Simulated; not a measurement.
# V_N in GaN (F-43m), charge +3

One charge state (+3) of a vacancy in GaN (F-43m), run in a cell of 36 host atoms with 1 N taken out.

Method: plane-wave PAW DFT, r2SCAN; relaxation and single points of a defect supercell at fixed charge in a uniform background.

### 1. The structure

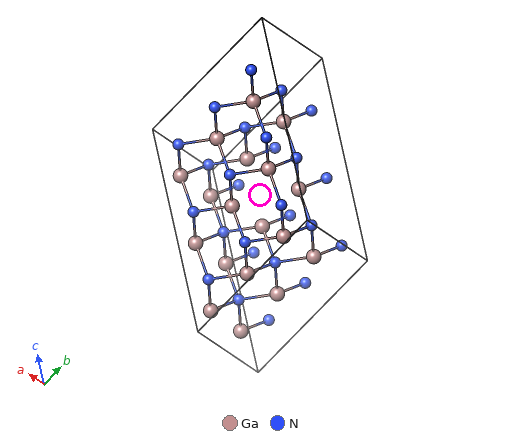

Start, viewed from a free direction; gallium pink, nitrogen blue. A ring marks the centre wherever it is empty. Some periodic images of atoms are drawn too.

The cell holds 35 atoms: 18 Ga and 17 N. Its edges and angles: a = 6.361 Å, b = 9.542 Å, c = 9.542 Å, α = 60.0°, β = 60.0°, γ = 60.0°. It derives from GaN (space group F-43m). Nearest the centre at fractional (0.625, 0.417, 0.417): Ga28 at 1.95 Å, Ga32 at 1.95 Å, Ga9 at 1.95 Å, Ga27 at 1.95 Å, N33 at 3.18 Å, N29 at 3.18 Å, N10 at 3.18 Å, N8 at 3.18 Å. The cell carries charge +3.

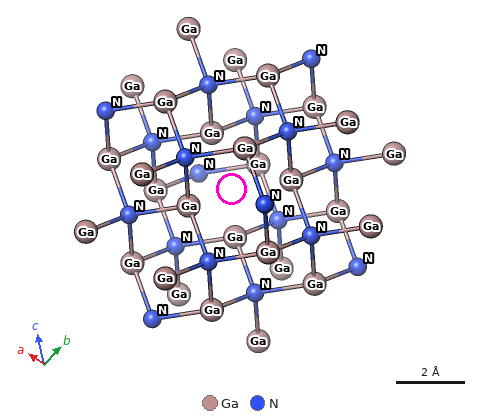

The atoms within 5 Å of the centre. A ring marks the centre wherever it is empty.

Coordinates:

```xyz
35
Lattice="0.0000 4.4982 4.4982 6.7473 0.0000 6.7473 6.7473 6.7473 0.0000" Properties=species:S:1:pos:R:3 pbc="T T T"
Ga    0.0000    0.0000    0.0000
N     1.1245    1.1245    1.1245
Ga    2.2491    2.2491    0.0000
N     3.3736    3.3736    1.1245
Ga    4.4982    4.4982    0.0000
N     5.6227    5.6227    1.1245
Ga    2.2491    0.0000    2.2491
N     3.3736    1.1245    3.3736
Ga    4.4982    2.2491    2.2491
N     5.6227    3.3736    3.3736
Ga    6.7473    4.4982    2.2491
N     7.8718    5.6227    3.3736
Ga    4.4982    0.0000    4.4982
N     5.6227    1.1245    5.6227
Ga    6.7473    2.2491    4.4982
N     7.8718    3.3736    5.6227
Ga    8.9964    4.4982    4.4982
N    10.1209    5.6227    5.6227
Ga    0.0000    2.2491    2.2491
N     1.1245    3.3736    3.3736
Ga    2.2491    4.4982    2.2491
N     3.3736    5.6227    3.3736
Ga    4.4982    6.7473    2.2491
N     5.6227    7.8718    3.3736
Ga    2.2491    2.2491    4.4982
N     3.3736    3.3736    5.6227
Ga    4.4982    4.4982    4.4982
Ga    6.7473    6.7473    4.4982
N     7.8718    7.8718    5.6227
Ga    4.4982    2.2491    6.7473
N     5.6227    3.3736    7.8718
Ga    6.7473    4.4982    6.7473
N     7.8718    5.6227    7.8718
Ga    8.9964    6.7473    6.7473
N    10.1209    7.8718    7.8718
```

The host's dielectric constants go in as inputs: 6.00 for the electrons alone, 10.56 with the ions, computed on the host (DFPT, PBEsol, on the r2SCAN cell), and a cell off the functional's own equilibrium shifts the ionic part.

The cell's shortest repeat is 6.4 Å.

The total moment is held at 2 μB.

### 2. Geometry, r2SCAN

Each atom starts 0.05 Å or so off its site in a random direction: a symmetric start keeps its symmetry, and would miss off-centre moves and Jahn–Teller distortions. Forces are taken at one point at (¼, ¼, ¼). The cell holds 3 electrons fewer than the neutral one, with a uniform background that keeps it neutral on the whole. The moment is locked at 2 μB to get this spin state; other moments, where tried, are runs of their own.

File qp3_M2.relax/input.yaml:

```yaml
crystal:
  lattice:
    - [0.0, 4.49819389, 4.49819389]
    - [6.74729083, 0.0, 6.74729083]
    - [6.74729083, 6.74729083, 0.0]
  atoms:
    - { symbol: Ga, position: [0.0, 0.0, 0.0] }
    - { symbol: "N", position: [0.125, 0.08333333, 0.08333333] }
    - { symbol: Ga, position: [0.0, 0.0, 0.33333333] }
    - { symbol: "N", position: [0.125, 0.08333333, 0.41666667] }
    - { symbol: Ga, position: [0.0, 0.0, 0.66666667] }
    - { symbol: "N", position: [0.125, 0.08333333, 0.75] }
    - { symbol: Ga, position: [0.0, 0.33333333, 0.0] }
    - { symbol: "N", position: [0.125, 0.41666667, 0.08333333] }
    - { symbol: Ga, position: [0.0, 0.33333333, 0.33333333] }
    - { symbol: "N", position: [0.125, 0.41666667, 0.41666667] }
    - { symbol: Ga, position: [0.0, 0.33333333, 0.66666667] }
    - { symbol: "N", position: [0.125, 0.41666667, 0.75] }
    - { symbol: Ga, position: [0.0, 0.66666667, 0.0] }
    - { symbol: "N", position: [0.125, 0.75, 0.08333333] }
    - { symbol: Ga, position: [0.0, 0.66666667, 0.33333333] }
    - { symbol: "N", position: [0.125, 0.75, 0.41666667] }
    - { symbol: Ga, position: [0.0, 0.66666667, 0.66666667] }
    - { symbol: "N", position: [0.125, 0.75, 0.75] }
    - { symbol: Ga, position: [0.5, 0.0, 0.0] }
    - { symbol: "N", position: [0.625, 0.08333333, 0.08333333] }
    - { symbol: Ga, position: [0.5, 0.0, 0.33333333] }
    - { symbol: "N", position: [0.625, 0.08333333, 0.41666667] }
    - { symbol: Ga, position: [0.5, 0.0, 0.66666667] }
    - { symbol: "N", position: [0.625, 0.08333333, 0.75] }
    - { symbol: Ga, position: [0.5, 0.33333333, 0.0] }
    - { symbol: "N", position: [0.625, 0.41666667, 0.08333333] }
    - { symbol: Ga, position: [0.5, 0.33333333, 0.33333333] }
    - { symbol: Ga, position: [0.5, 0.33333333, 0.66666667] }
    - { symbol: "N", position: [0.625, 0.41666667, 0.75] }
    - { symbol: Ga, position: [0.5, 0.66666667, 0.0] }
    - { symbol: "N", position: [0.625, 0.75, 0.08333333] }
    - { symbol: Ga, position: [0.5, 0.66666667, 0.33333333] }
    - { symbol: "N", position: [0.625, 0.75, 0.41666667] }
    - { symbol: Ga, position: [0.5, 0.66666667, 0.66666667] }
    - { symbol: "N", position: [0.625, 0.75, 0.75] }
  host:
    repeats: [2, 3, 3]
    atoms:
      - { symbol: Ga, position: [0.0, 0.0, 0.0] }
      - { symbol: "N", position: [0.25, 0.25, 0.25] }
total_charge: 3
basis:
  ecutwfc: 500
  xc_grid: 2
hamiltonian:
  xc: r2scan
  pseudopotentials: { kind: paw, paw: { folder: soft_1 } }
kpoints:
  mp_grid: { grid: [1, 1, 1], shift: [0.25, 0.25, 0.25] }
magnetization:
  spin_polarized: true
  initial_magnetization: 2
  spin_locking: { lock_magnetization: hard }
scf:
  occupations: { method: fixed }
  max_iter: 100
output:
  forces: true
  charged_corrections:
    epsilon: 6.0
    static_epsilon: 10.56
    defect_position: [0.625, 0.416667, 0.416667]
relax:
  f_tol: 0.02
  max_steps: 80
  random_displacement: { amplitude: 0.05, seed: 2856 }
checkpoint:
  write: "../qp3_M2.relax.run"
  compress: false
  write_wavefunctions: true
  write_every: 100000
```

Started as:

```
> dft run input.yaml --threads 4 --pin off --max-ram 7536MiB --backend cpu --events-out ev --progress --plain --runs-dir out
```

Numbers of over 12 decimals in the logs are rounded to 6 here.

Output:

```text
[... repeated set-up lines and file paths are left out, and long positions are rounded to six places ...]
Warning: This run holds its total moment fixed (magnetization.spin_locking.lock_magnetization: hard) and mixes its density by anderson or broyden (scf.mixing.algorithm, typed or taken by auto). [...]
Engine: dft, aarch64-unknown-linux-gnu
Pseudopotentials: kind: paw
Pseudopotential: Ga, paw, valence charge 13, recommended cutoff 500 eV (meta_gga), soft_1/Ga.paw
Pseudopotential: N, paw, valence charge 5, recommended cutoff 500 eV (meta_gga), soft_1/N.paw
Functional definition: r2SCAN
  parameter k0 = 0.174
  parameter k1 = 0.065
  parameter a1 = 4.9479
  exchange = r2scan_x(k0 = k0, k1 = k1, a1 = a1)
  correlation = r2scan_c
Crystal: 35 atoms, lattice volume = 409.569 Å³
Basis set: ecut = 500 eV, 10411 PW (Γ), exchange–correlation on 96×144×144 points (8 copies of the dense FFT grid, shifted against one another)
Bands: 194, of which v1, the nominal top of the filled ones, is band 158 counted from 1 (157 counted from 0)
Symmetry: 1 space group operations
k-points: 1
Non-local potential: Ga, projectors of the file, l = 0: 2, l = 1: 2, l = 2: 3, l = 3: 1
Non-local potential: N, projectors of the file, l = 0: 2, l = 1: 2, l = 2: 1
PAW form: soft (Blöchl's): semilocal exchange-correlation on the pseudo side does not see the compensation charge
PAW frozen core: Ga, regenerated for the run's functional (the file was generated under x = pbe(κ = 0.804, μ = 0.219515), c = pbe(β = 0.066725))
PAW frozen core: N, regenerated for the run's functional (the file was generated under x = pbe(κ = 0.804, μ = 0.219515), c = pbe(β = 0.066725))
PAW one-centre angular grid: Ga, 590 points (default); XC on 160 Gauss nodes
PAW one-centre angular grid: N, 302 points (default); XC on 160 Gauss nodes
Initial density: superposition of atomic densities (chi_scale 0.1, normalization cell, long waves kept (reshape's long-wave potential 0.24 eV rms))
Starting moments: Σ|m| = 2 μB on 35 of 35 sites
Initial wavefunctions: pseudopotential atomic-orbital guess
Functional: x = r2scan, c = r2scan; τ floored in thin density (d = 2e-4 eV/Å³)
SCF iter   1: F=—  HF=-74830.215556 eV  |F-HF|=—  |Δ(HF+E_count)|=         —  Δρ=7.40e-2 (↑6.75e-2 ↓7.40e-2)  dr2=5.53e1  dr2_τ=1.11e0  dr2_m=1.75e-1  M=2.000 μB ∫|m|=2.050 μB  β_m=1.20  ethr=3.10e-3  ⟨swp⟩=4.0  Hψ=1006  notcnv=0  defer=62
preconditioner: auto → Resta (q_TF=auto, 2.613 Å⁻¹)  ε∞=4.2  [insulator: Δε(μ)=0.178 eV  Ē_g=18.244 eV  n_scr=120 (ndim 8)  ℏωp=32.6 eV  f_vac=0.000  ε∞_Penn≈4.2]
spin=Collinear: Resta preconditioning applied to the charge; magnetization (m = ρ↑ − ρ↓) channel mixes plain (no charge-response kernel on spin).
SCF iter   2: F=—  HF=-74818.728365 eV  |F-HF|=—  |Δ(HF+E_count)|=    1.15e1  Δρ=4.55e-2 (↑4.55e-2 ↓4.34e-2)  dr2=2.02e1  dr2_τ=6.71e-2  dr2_m=6.71e-3  M=2.000 μB ∫|m|=2.273 μB  β_m=1.20  ethr=3.10e-3  ⟨swp⟩=2.0  Hψ=743  notcnv=0  defer=66  κ⁻¹=1.0e0(r=1)
SCF iter   3: F=—  HF=-74815.263843 eV  |F-HF|=—  |Δ(HF+E_count)|=    3.46e0  Δρ=1.96e-2 (↑1.63e-2 ↓1.96e-2)  dr2=3.47e0  dr2_τ=2.00e-2  dr2_m=7.85e-2  M=2.000 μB ∫|m|=2.389 μB  β_m=1.20  ethr=3.10e-3  ⟨swp⟩=2.5  Hψ=695  notcnv=0  defer=66  κ⁻¹=8.2e-2(r=2)
SCF iter   4: F=—  HF=-74815.024059 eV  |F-HF|=—  |Δ(HF+E_count)|=   2.40e-1  Δρ=1.18e-2 (↑1.18e-2 ↓1.18e-2)  dr2=1.76e0  dr2_τ=8.86e-3  dr2_m=1.79e-3  M=2.000 μB ∫|m|=2.426 μB  β_m=1.20  ethr=1.10e-3  ⟨swp⟩=2.0  Hψ=433  notcnv=0  defer=67  κ⁻¹=1.6e-2(r=3)
SCF iter   5: F=—  HF=-74814.723541 eV  |F-HF|=—  |Δ(HF+E_count)|=   3.01e-1  Δρ=3.84e-3 (↑3.84e-3 ↓3.51e-3)  dr2=2.04e-1  dr2_τ=1.37e-3  dr2_m=4.28e-3  M=2.000 μB ∫|m|=2.473 μB  β_m=1.20  ethr=5.55e-4  ⟨swp⟩=2.5  Hψ=588  notcnv=0  defer=67  κ⁻¹=3.0e-3(r=4)
SCF iter   6: F=—  HF=-74814.774413 eV  |F-HF|=—  |Δ(HF+E_count)|=   5.09e-2  Δρ=2.67e-3 (↑2.40e-3 ↓2.67e-3)  dr2=7.00e-2  dr2_τ=4.42e-4  dr2_m=6.99e-4  M=2.000 μB ∫|m|=2.430 μB  β_m=1.20  ethr=6.47e-5  ⟨swp⟩=2.5  Hψ=539  notcnv=0  defer=68  κ⁻¹=1.6e-3(r=5)
SCF iter   7: F=—  HF=-74814.802591 eV  |F-HF|=—  |Δ(HF+E_count)|=   2.82e-2  Δρ=1.73e-3 (↑1.73e-3 ↓1.68e-3)  dr2=2.57e-2  dr2_τ=1.10e-4  dr2_m=2.09e-4  M=2.000 μB ∫|m|=2.424 μB  β_m=1.20  ethr=2.21e-5  ⟨swp⟩=2.5  Hψ=588  notcnv=0  defer=68  κ⁻¹=2.7e-4(r=6)
SCF iter   8: F=—  HF=-74814.810938 eV  |F-HF|=—  |Δ(HF+E_count)|=   8.35e-3  Δρ=8.34e-4 (↑7.64e-4 ↓8.34e-4)  dr2=5.37e-3  dr2_τ=4.33e-5  dr2_m=9.52e-5  M=2.000 μB ∫|m|=2.424 μB  β_m=1.20  ethr=8.12e-6  ⟨swp⟩=2.0  Hψ=431  notcnv=0  defer=68  κ⁻¹=1.4e-4(r=7)
SCF iter   9: F=—  HF=-74814.811759 eV  |F-HF|=—  |Δ(HF+E_count)|=   8.22e-4  Δρ=2.91e-4 (↑2.68e-4 ↓2.91e-4)  dr2=8.40e-4  dr2_τ=8.49e-6  dr2_m=3.03e-5  M=2.000 μB ∫|m|=2.422 μB  β_m=1.20  ethr=1.70e-6  ⟨swp⟩=2.5  Hψ=569  notcnv=0  defer=68  κ⁻¹=2.3e-5(r=8)
SCF iter  10: F=—  HF=-74814.812021 eV  |F-HF|=—  |Δ(HF+E_count)|=   2.62e-4  Δρ=1.47e-4 (↑1.47e-4 ↓1.34e-4)  dr2=1.60e-4  dr2_τ=2.19e-6  dr2_m=4.59e-6  M=2.000 μB ∫|m|=2.421 μB  β_m=1.20  ethr=2.66e-7  ⟨swp⟩=2.0  Hψ=509  notcnv=0  defer=68  κ⁻¹=1.5e-5(r=8)
SCF iter  11: F=—  HF=-74814.812237 eV  |F-HF|=—  |Δ(HF+E_count)|=   2.16e-4  Δρ=8.46e-5 (↑7.95e-5 ↓8.46e-5)  dr2=5.05e-5  dr2_τ=5.41e-7  dr2_m=1.63e-6  M=2.000 μB ∫|m|=2.421 μB  β_m=1.20  ethr=5.05e-8  ⟨swp⟩=2.0  Hψ=624  notcnv=0  defer=68  κ⁻¹=1.8e-5(r=8)
SCF iter  12: F=—  HF=-74814.812335 eV  |F-HF|=—  |Δ(HF+E_count)|=   9.81e-5  Δρ=4.38e-5 (↑4.29e-5 ↓4.38e-5)  dr2=1.12e-5  dr2_τ=1.22e-7  dr2_m=1.82e-7  M=2.000 μB ∫|m|=2.421 μB  β_m=1.20  ethr=1.60e-8  ⟨swp⟩=2.0  Hψ=642  notcnv=0  defer=68  κ⁻¹=5.8e-6(r=8)
SCF iter  13: F=-74814.812373 eV  HF=-74814.812364 eV  |F-HF|=9.21e-6  |Δ(HF+E_count)|=   2.93e-5  Δρ=2.86e-5 (↑2.74e-5 ↓2.86e-5)  dr2=5.11e-6  dr2_τ=5.20e-8  dr2_m=2.55e-8  M=2.000 μB ∫|m|=2.421 μB  ethr=3.16e-9  ⟨swp⟩=3.0  Hψ=1028  notcnv=0
SCF 1 converged in 13 iterations: F = -74814.812373 eV  dr2 = 5.11e-6
  greatest PAW one-centre occupation: 0.994 electrons in one spin orbital (limit 2), on the Ga atom at site 2 (counted from 0), in its partial waves of l = 2
relax step   1: F+E_penalty+E_count = -74814.81237347 eV  Δ(F+E_penalty+E_count) = +0.000e0 eV  max|allowed force component| = 1.403e0 eV/Å  Δτ_max = 0.0000 Å  (13 SCF iters, dr2 threshold 1.00e-5 eV, accepted)
[... the SCF cycles and remarks between the steps are left out from here to the last step ...]
relax step   2: F+E_penalty+E_count = -74815.36242868 eV  Δ(F+E_penalty+E_count) = -5.501e-1 eV  max|allowed force component| = 8.424e-1 eV/Å  Δτ_max = 0.0568 Å  (10 SCF iters, dr2 threshold 1.00e-4 eV, accepted)
[...]
SCF iter   1: F=—  HF=-74815.962694 eV  |F-HF|=—  |Δ(HF+E_count)|=         —  Δρ=1.18e-6 (↑1.06e-6 ↓1.18e-6)  dr2=1.51e-8  dr2_τ=1.07e-10  dr2_m=2.56e-10  M=2.000 μB ∫|m|=2.253 μB  β_m=1.20  ethr=4.76e-12  ⟨swp⟩=1.0  Hψ=1084  notcnv=0
SCF iter   2: F=-74815.962694 eV  HF=-74815.962694 eV  |F-HF|=3.97e-8  |Δ(HF+E_count)|=   4.03e-8  Δρ=8.70e-7 (↑8.70e-7 ↓8.67e-7)  dr2=9.25e-9  dr2_τ=4.30e-11  dr2_m=1.72e-11  M=2.000 μB ∫|m|=2.253 μB  ethr=4.76e-12  ⟨swp⟩=3.0  Hψ=973  notcnv=0
SCF 11 converged in 2 iterations: F = -74815.962694 eV  dr2 = 9.25e-9
NSCF: frozen V_eff on 1 k-points
the band table was solved once a step of the walk had ended and its energy, with any forces and stress, was formed, with the checks that follow a solve (1223 applications of the Hamiltonian). They found nothing against the state; [...]
SCF converged after 2 iterations
Stability not checked: this state was not tested for a lower state beside it, because the mixer in use, unlike msr1, does not test its closes by its own steps (another_mixer; see scf.mixing.algorithm and scf.lower_state_search)
Magnetization: 2.0000 μB (159.0000 up, 157.0000 down)
Absolute magnetization: 2.2592 μB (∫|ρ↑−ρ↓|, with the PAW one-centre terms)
Spin contamination: 0.0062 ħ² per cell (⟨S²⟩ above its minimum at these occupations)
Per-site moments (μB) at R_I (Å): [(0.00425409, 0.799851), (0.052158, 0.799612), (0.00296626, 0.797771), [... 32 left out ...]
Free energy (F): -74815.962694 eV
Harris-Foulkes:  -74815.962694 eV  (|F-HF|=3.97e-8)
Internal energy: -74815.962694 eV  (E = F + TS)
E sigma→0 (E₀):  -74815.962694 eV
Fermi energy:    8.972014 (↑ 8.972014, ↓ 8.869602) eV
--- Per-component energies (eV) ---
  E_band       = -376.300023
  E_kinetic    = 4152.697709
  E_local      = -26035.549798  (includes V_loc(G=0)·N_el)
  E_nonlocal   = -996.729659
  E_hartree    = 16431.157490
  E_xc         = -1993.611301
  E_vxc        = -2390.643915  (∫ρ·V_xc dr)
  E_paw        = -38403.918896  (= ΣΔE_a)
  E_vpaw       = -8098.718766  (= ΣTr[D̂ρ^β])
  E_aug_tail   = 0.000349  (compensation charges beyond the density's cutoff)
  E_vtau       = 130.329540  (kinetic-family band-sum trace: ∫τ·v_τ [+ j·A + Jᵃ·Aᵃ] dr)
  E_ewald      = -27957.750811
  E_core_change = -12.257778  (= ΣΔE_core)
  E_smearing   = -0.000000  (= −TS)
  E_closure    = 0.000000  (closes the sum)
  E_deformation_potential = 53.457981  (in the stress; not in F)
  Σ components = -74815.962694   (vs F -74815.962694, Δ=0.00e0)
--- Forces (eV/Å), atoms counted from 1 ---
  atom   1  Ga     0.00559821     0.00103895     0.00056355
  atom   2  N     -0.00795734     0.00120999     0.00052969
  atom   3  Ga     0.00716958     0.00016651    -0.00325464
  atom   4  N     -0.00544996     0.00841241    -0.00083523
  atom   5  Ga    -0.00165849     0.00019422     0.00312929
  atom   6  N     -0.00957777     0.00291042    -0.00005178
  atom   7  Ga     0.00772610    -0.00415607     0.00224419
  atom   8  N     -0.00355959    -0.00031142     0.00666114
  atom   9  Ga     0.00291526     0.00149588     0.00401762
  atom  10  N     -0.00268679    -0.00197540    -0.00145022
  atom  11  Ga     0.00345186    -0.00705877     0.00791975
  atom  12  N     -0.00753562     0.00048704     0.00397398
  atom  13  Ga    -0.00227969     0.00366492     0.00109506
  atom  14  N     -0.00919831     0.00099174     0.00142991
  atom  15  Ga     0.00016253     0.00668466    -0.00717591
  atom  16  N     -0.00947496     0.00609276    -0.00022641
  atom  17  Ga     0.00099586     0.00194115     0.00142247
  atom  18  N     -0.00599161     0.00131210    -0.00131279
  atom  19  Ga     0.00808892    -0.00228772    -0.00082234
  atom  20  N     -0.00439041     0.00106578     0.00123828
  atom  21  Ga     0.01399314    -0.00255910     0.00065890
  atom  22  N     -0.00344841     0.00176899    -0.00394567
  atom  23  Ga     0.00091267    -0.00675841    -0.00376851
  atom  24  N     -0.00342314     0.00038105     0.00293251
  atom  25  Ga     0.01393894    -0.00181937    -0.00208638
  atom  26  N     -0.00271010    -0.00463123     0.00201055
  atom  27  Ga     0.00592102    -0.00238736    -0.00102105
  atom  28  Ga     0.01081974    -0.00004817    -0.00238135
  atom  29  N     -0.00238010    -0.00499248     0.00095106
  atom  30  Ga    -0.00008617    -0.00273983    -0.00650135
  atom  31  N     -0.00404211     0.00367714    -0.00084929
  atom  32  Ga     0.01228848    -0.00324378     0.00052767
  atom  33  N     -0.00455680     0.00121190    -0.00566738
  atom  34  Ga     0.00004608    -0.00125106    -0.00221813
  atom  35  N     -0.00467737     0.00061943    -0.00063044
  max |Σ_I F_I| component: 2.89e-3 eV/Å
--- Charged-cell corrections in eV (Makov–Payne, q = +3.000 e, ε = 10.560) ---
  F (periodic)     = -74815.962694  (uncorrected; the corrections below are reported, never added to it)
  E_corr1          = +2.317141  (monopole, q²α_M/2εL)
  F Makov-Payne    = -74813.645554  (F + E_corr1; no measured alignment; for a localised charge, not one spread in a band: unchecked)
  no potential alignment in this run, which stands beside a crystal: run the host's input off dft write-host-input, and read the two finished runs by dft place-levels (neither reads a slab, a wire or a sheet, whose cell leaves a vacuum)
--- Band table (eV) ---
  k-point 0 ↑: bands = ["-7.5289", "-7.0348", "-6.9441", "-6.8879", [... 186 left out ...] "18.3076", "18.3114", "18.4436", "18.9141"]
  k-point 0 ↓: bands = ["-7.4259", "-6.9303", "-6.8481", "-6.7857", [... 186 left out ...] "18.3745", "18.4054", "18.4906", "19.0368"]
--- Relaxed structure (10 steps of the walk, 9 accepted, 0 SCFs on fresh bases) ---
  F+E_penalty+E_count = -74815.96269424 eV   max|allowed force component| = 1.402e-2 eV/Å
  atoms:
    - { symbol: Ga, position: [-0.001127, 0.002082, 0.001049] }
    - { symbol: N, position: [0.125925, 0.084160, 0.083140] }
    - { symbol: Ga, position: [-2.2984573823231968e-5, 0.001771, 0.331953] }
    - { symbol: N, position: [0.123226, 0.083553, 0.417639] }
    - { symbol: Ga, position: [0.000852, -0.000700, 0.668471] }
    - { symbol: N, position: [0.126566, 0.082944, 0.749811] }
    - { symbol: Ga, position: [-4.081177312459383e-6, 0.332961, 0.000740] }
    - { symbol: N, position: [0.123284, 0.418657, 0.082492] }
    - { symbol: Ga, position: [0.030634, 0.325939, 0.324902] }
    - { symbol: N, position: [0.123833, 0.417757, 0.416715] }
    - { symbol: Ga, position: [-0.000413, 0.332446, 0.668725] }
    - { symbol: N, position: [0.125659, 0.417786, 0.747837] }
    - { symbol: Ga, position: [0.000854, 0.669493, -0.001736] }
    - { symbol: N, position: [0.126559, 0.750851, 0.081905] }
    - { symbol: Ga, position: [-0.000440, 0.669780, 0.331435] }
    - { symbol: N, position: [0.125643, 0.748897, 0.416753] }
    - { symbol: Ga, position: [-0.000481, 0.668398, 0.667366] }
    - { symbol: N, position: [0.125915, 0.750378, 0.749324] }
    - { symbol: Ga, position: [0.500051, 0.001189, 0.000192] }
    - { symbol: N, position: [0.625335, 0.084730, 0.083728] }
    - { symbol: Ga, position: [0.501675, 0.000684, 0.333137] }
    - { symbol: N, position: [0.627663, 0.083906, 0.417599] }
    - { symbol: Ga, position: [0.498802, -0.000701, 0.669109] }
    - { symbol: N, position: [0.627227, 0.083055, 0.749132] }
    - { symbol: Ga, position: [0.501729, 0.334132, -0.000331] }
    - { symbol: N, position: [0.627687, 0.418610, 0.082888] }
    - { symbol: Ga, position: [0.493688, 0.327465, 0.326454] }
    - { symbol: Ga, position: [0.488077, 0.324245, 0.691663] }
    - { symbol: N, position: [0.626367, 0.417796, 0.748552] }
    - { symbol: Ga, position: [0.498786, 0.670133, -0.001725] }
    - { symbol: N, position: [0.627231, 0.750144, 0.082035] }
    - { symbol: Ga, position: [0.488100, 0.692640, 0.323235] }
    - { symbol: N, position: [0.626338, 0.749588, 0.416781] }
    - { symbol: Ga, position: [0.497092, 0.668880, 0.667857] }
    - { symbol: N, position: [0.627323, 0.749700, 0.748666] }
```

It took 3.3 min on 4 threads of Arm Neoverse V1, shared host; peak memory 1.6 GiB.

(Continued in part 2 of 2.)

[Logs are printed without paths, hosts, clocks, repeated set-up lines and the standing remarks that a program may print on its own settings, such as how far it seeks lower states.]

[Hosts, paths, dates, database ids (printed as entryN), source tags and the programs' standing remarks are cut or masked in the printed files.]

[A defect's name tells the site on which it was built; relaxed atoms can leave that site.]

[For some hosts the program warned that the k-mesh of the response run may be too coarse for force constants and the static dielectric constant; such warnings are not shown here.]
